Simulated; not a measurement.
**PdTe: one change and its effect**

System: PdTe (4 atoms in the cell).
Method of run A: DFT PBEsol, scalar-relativistic, plane waves, PAW, no spin polarisation.

The structure derives from an entry of the Crystallography Open Database. Text and figures count atoms from 1; the logs count them from 0 in places.

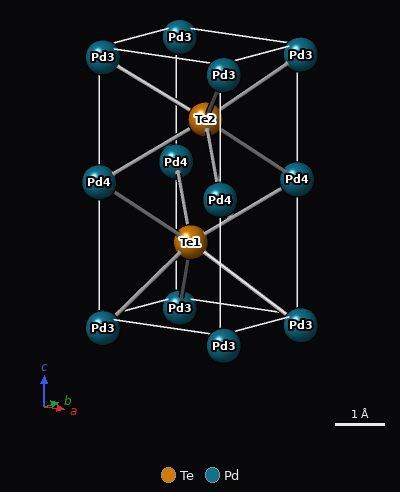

The input geometry (ball-and-stick view of the cell of the calculation, set on other vectors, seen slightly off an axis; atoms are numbered from 1 in the order of the input). An atom can appear more than once, as a periodic image.

## Input file, run A
```yaml
crystal:
  lattice:
    - [4.1520982337, 0.0, 0.0]
    - [-2.0760491169, 3.5958225494, 0.0]
    - [0.0, 0.0, 5.6719]
  atoms:
    - { symbol: Te, position: [0.3333333333, 0.6666666667, 0.25] }
    - { symbol: Te, position: [0.6666666667, 0.3333333333, 0.75] }
    - { symbol: Pd, position: [-0.0537248884, -0.039329348, -0.0352615526] }
    - { symbol: Pd, position: [0.0, 0.0, 0.5] }
basis:
  ecutwfc: 420
kpoints:
  mp_grid: { grid: [12, 12, 8] }
hamiltonian:
  xc: pbesol
scf:
  occupations: { method: gaussian, width: 0.15 }
output:
  forces: true
  stress: true
  eigenvalues: true
```

Launched with:
```bash
dft run input.yaml --threads 1 --pin off --max-ram 2560MiB --backend cpu --events-out ev --progress --plain --runs-dir out
```

Hardware: 1 thread of Arm Neoverse V1, 24 GiB of memory available, shared host.

## Output, shortened to warnings, some set-up lines, iterations and results (run A)
```
Basis set: ecut = 420 eV, 1645 PW (Γ), exchange–correlation on 60×60×80 points (8 copies of the dense FFT grid, shifted against one another)
Symmetry: 1 space group operations
k-points: 580 of 1152 (time reversal used)
Initial density: superposition of atomic densities (neutral atoms: chi_scale 0, normalization atom), corrected by the library's trained network
[...]
SCF iter   1: F=—  HF=-27617.645964 eV  |F-HF|=—  |Δ(HF+E_count)|=         —  Δρ=8.81e-3  dr2=7.21e-2  ethr=1.77e-3  ⟨swp⟩=7.2  Hψ=97573  notcnv=0
SCF iter   2: F=—  HF=-27617.638787 eV  |F-HF|=—  |Δ(HF+E_count)|=   7.18e-3  Δρ=6.18e-3  dr2=2.55e-2  ethr=1.06e-4  ⟨swp⟩=2.0  Hψ=48494  notcnv=0  defer=67
SCF iter   3: F=—  HF=-27617.630957 eV  |F-HF|=—  |Δ(HF+E_count)|=   7.83e-3  Δρ=9.25e-4  dr2=8.04e-4  ethr=3.75e-5  ⟨swp⟩=2.0  Hψ=41372  notcnv=0  defer=67
SCF iter   4: F=—  HF=-27617.630808 eV  |F-HF|=—  |Δ(HF+E_count)|=   1.50e-4  Δρ=1.88e-4  dr2=4.23e-5  ethr=1.18e-6  ⟨swp⟩=2.0  Hψ=30810  notcnv=0  defer=67
SCF iter   5: F=—  HF=-27617.630800 eV  |F-HF|=—  |Δ(HF+E_count)|=   8.02e-6  Δρ=4.66e-5  dr2=9.08e-7  ethr=6.23e-8  ⟨swp⟩=2.4  Hψ=37670  notcnv=0  defer=67
SCF iter   6: F=-27617.630800 eV  HF=-27617.630800 eV  |F-HF|=3.81e-9  |Δ(HF+E_count)|=   3.36e-7  Δρ=8.03e-6  dr2=3.49e-8  ethr=1.47e-10  ⟨swp⟩=10.0  Hψ=109786  notcnv=0
SCF 1 converged in 6 iterations: F = -27617.630800 eV  dr2 = 3.49e-8
SCF converged after 6 iterations
Free energy (F): -27617.630800 eV
Harris-Foulkes:  -27617.630800 eV  (|F-HF|=3.81e-9)
Internal energy: -27617.606596 eV  (E = F + TS)
E sigma→0 (E₀):  -27617.618698 eV
Entropy (-TS):   -0.024204 eV (-6.051 meV/atom)
Fermi energy:    14.817011 eV
--- Per-component energies (eV) ---
  E_band       = -829.211844
  E_kinetic    = 1394.524522
  E_local      = -6593.479607  (includes V_loc(G=0)·N_el)
  E_nonlocal   = -175.376734
  E_hartree    = 3300.835412
  E_xc         = -584.036368
  E_vxc        = -633.308401  (∫ρ·V_xc dr)
  E_paw        = -16541.543526  (= ΣΔE_a)
  E_vpaw       = -1423.245324  (= ΣTr[D̂ρ^β])
  E_aug_tail   = 0.000066  (compensation charges beyond the density's cutoff)
  E_ewald      = -8419.885040
  E_core_change = 1.354679  (= ΣΔE_core)
  E_smearing   = -0.024204  (= −TS)
  E_closure    = 0.000000  (closes the sum)
  Σ components = -27617.630800   (vs F -27617.630800, Δ=0.00e0)
--- Forces (eV/Å), atoms counted from 1 ---
  atom   1  Te    -0.15096093    -0.11632707    -0.10000220
  atom   2  Te    -0.33232105    -0.52669678    -0.54587963
  atom   3  Pd     0.37123277     0.53488714     1.61796825
  atom   4  Pd     0.11207485     0.10815576    -0.97204978
  max |Σ_I F_I| component: 3.66e-5 eV/Å
--- Stress (GPa, compression-positive) ---
        0.066268      -0.730483      -0.174162
       -0.730483       2.098149       0.591258
       -0.174163       0.591257       1.220102
  P = ⅓ Tr σ = 1.1282 GPa (11.282 kbar)
```

The input of run B differs as follows (lines with − go, lines with + come):
```diff
-    - { symbol: Pd, position: [-0.0537248884, -0.039329348, -0.0352615526] }
+    - { symbol: Pd, position: [-0.0537248884, -0.039329348, 0.0352615526] }
```

Predict how the results change.

With the same functional and potentials, run B lies 3.9 meV per atom higher. The largest force goes from 1.744 to 1.913 eV/Å. The number of SCF iterations is the same.

## Output, shortened to warnings, some set-up lines, iterations and results (run B)
```
Basis set: ecut = 420 eV, 1645 PW (Γ), exchange–correlation on 60×60×80 points (8 copies of the dense FFT grid, shifted against one another)
Symmetry: 1 space group operations
k-points: 580 of 1152 (time reversal used)
Initial density: superposition of atomic densities (neutral atoms: chi_scale 0, normalization atom), corrected by the library's trained network
[...]
SCF iter   1: F=—  HF=-27617.630353 eV  |F-HF|=—  |Δ(HF+E_count)|=         —  Δρ=8.78e-3  dr2=7.15e-2  ethr=1.77e-3  ⟨swp⟩=7.2  Hψ=97532  notcnv=0
SCF iter   2: F=—  HF=-27617.623211 eV  |F-HF|=—  |Δ(HF+E_count)|=   7.14e-3  Δρ=6.14e-3  dr2=2.51e-2  ethr=1.05e-4  ⟨swp⟩=2.0  Hψ=48470  notcnv=0  defer=66
SCF iter   3: F=—  HF=-27617.615464 eV  |F-HF|=—  |Δ(HF+E_count)|=   7.75e-3  Δρ=9.20e-4  dr2=7.98e-4  ethr=3.69e-5  ⟨swp⟩=2.0  Hψ=41364  notcnv=0  defer=66
SCF iter   4: F=—  HF=-27617.615315 eV  |F-HF|=—  |Δ(HF+E_count)|=   1.49e-4  Δρ=1.88e-4  dr2=4.24e-5  ethr=1.17e-6  ⟨swp⟩=2.0  Hψ=30795  notcnv=0  defer=66
SCF iter   5: F=—  HF=-27617.615307 eV  |F-HF|=—  |Δ(HF+E_count)|=   7.85e-6  Δρ=4.66e-5  dr2=9.07e-7  ethr=6.23e-8  ⟨swp⟩=2.4  Hψ=36736  notcnv=0  defer=66
SCF iter   6: F=-27617.615307 eV  HF=-27617.615307 eV  |F-HF|=3.34e-9  |Δ(HF+E_count)|=   3.31e-7  Δρ=7.90e-6  dr2=3.36e-8  ethr=1.47e-10  ⟨swp⟩=9.9  Hψ=110078  notcnv=0
SCF 1 converged in 6 iterations: F = -27617.615307 eV  dr2 = 3.36e-8
SCF converged after 6 iterations
Free energy (F): -27617.615307 eV
Harris-Foulkes:  -27617.615307 eV  (|F-HF|=3.34e-9)
Internal energy: -27617.590937 eV  (E = F + TS)
E sigma→0 (E₀):  -27617.603122 eV
Entropy (-TS):   -0.024371 eV (-6.093 meV/atom)
Fermi energy:    14.817923 eV
--- Per-component energies (eV) ---
  E_band       = -829.234120
  E_kinetic    = 1394.570517
  E_local      = -6594.378155  (includes V_loc(G=0)·N_el)
  E_nonlocal   = -175.368799
  E_hartree    = 3301.258850
  E_xc         = -584.047060
  E_vxc        = -633.321659  (∫ρ·V_xc dr)
  E_paw        = -16541.551696  (= ΣΔE_a)
  E_vpaw       = -1423.256583  (= ΣTr[D̂ρ^β])
  E_aug_tail   = 0.000062  (compensation charges beyond the density's cutoff)
  E_ewald      = -8419.429334
  E_core_change = 1.354679  (= ΣΔE_core)
  E_smearing   = -0.024371  (= −TS)
  E_closure    = 0.000000  (closes the sum)
  Σ components = -27617.615307   (vs F -27617.615307, Δ=0.00e0)
--- Forces (eV/Å), atoms counted from 1 ---
  atom   1  Te    -0.72597110    -0.53024805     0.60095769
  atom   2  Te    -0.08046327    -0.11500894     0.11596032
  atom   3  Pd     0.70229609     0.53732645    -1.69612863
  atom   4  Pd     0.10414422     0.10795358     0.97917540
  max |Σ_I F_I| component: 3.52e-5 eV/Å
--- Stress (GPa, compression-positive) ---
        2.219910       1.329510      -1.371336
        1.329510       0.132686      -0.601380
       -1.371334      -0.601378       1.294297
  P = ⅓ Tr σ = 1.2156 GPa (12.156 kbar)
```

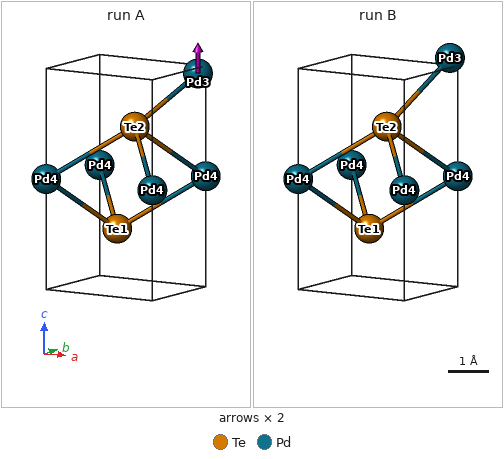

The two input geometries at one scale (ball-and-stick view of the cell of the calculation, seen at an oblique angle). The pink arrows on the first give the shifts of the atoms relative to the cell, magnified 2 times. Pd3 moves most: 0.40 Å. Te stays in place. The lattice vectors keep their values. Among the contacts that change: Te1–Pd3 2.735 → 2.519 Å, Te2–Pd3 2.568 → 2.780 Å.

## The two runs side by side

| quantity | run A | run B |
| --- | --- | --- |
| outcome | converged | converged |
| free energy per atom (eV) | −6904.4077 | −6904.4038 |
| energy per atom, smearing taken to zero (eV) | −6904.4047 | −6904.4008 |
| gap on the mesh (eV) | 0.00 | 0.00 |
| pressure (GPa) | 1.13 | 1.22 |
| largest force (eV/Å) | 1.744 | 1.913 |
| SCF iterations | 6 | 6 |
| irreducible k-points | 580 | 580 |
| plane waves at Γ | 1645 | 1645 |
| wall time (shared host) | 2.7 min | 2.7 min |
